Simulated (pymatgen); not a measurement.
# Ti₃AlC: X-ray and neutron lines compared

Ti₃AlC, cubic, space group Pm3̄m (No. 221), with a = 4.170 Å (computed by DFT). Both patterns were computed from this one structure by kinematic theory, for X-rays of 0.4138 Å and neutrons of 1.225 Å (nuclear scattering alone). The axis Q = 4π sin θ/λ doesn’t depend on the wavelength, so lines of the same planes stand at the same place.

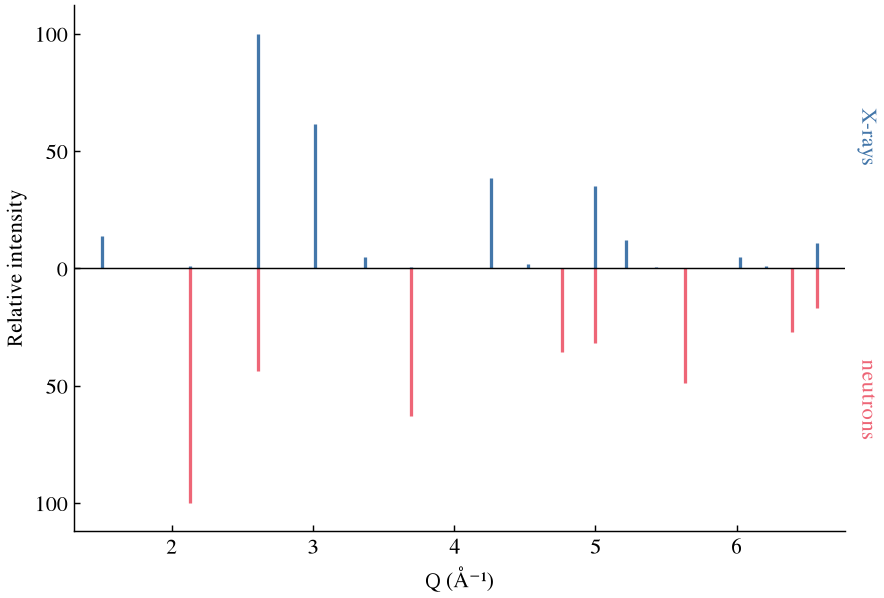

In the range that both cover, (111) (d = 2.408 Å) is the strongest line with X-rays and (110) (d = 2.949 Å) with neutrons. (110) goes from 1 % with X-rays to 100 % with neutrons. (111) goes from 100 % with X-rays to 44 % with neutrons. X-rays scatter from electrons, so Ti with 22 of them outweighs C with 6, and the atoms' scattering falls off towards high Q. Neutrons scatter from nuclei, without such a fall-off, and with scattering lengths that have nothing to do with the number of electrons: −3.4 fm for Ti, 3.4 fm for Al and 6.6 fm for C. The negative sign of Ti means a phase opposite to that of the other nuclei. The X-ray pattern was computed with B factors of 0.6 to 0.9 Å², the neutron pattern with a B factor of 0.9 Å². Both patterns are scaled to their strongest line in the range shown, and some weak lines are left out. The structure is taken as given: this run doesn't tell whether it is the form that the compound takes at room conditions.

Wall times of the underlying runs (pymatgen, Ti3AlC), all on 1 thread of Arm Neoverse V1, shared host:

| run | wall time |
| --- | --- |
| X-ray powder pattern | 1.6 s |
| neutron powder pattern | 1.4 s |
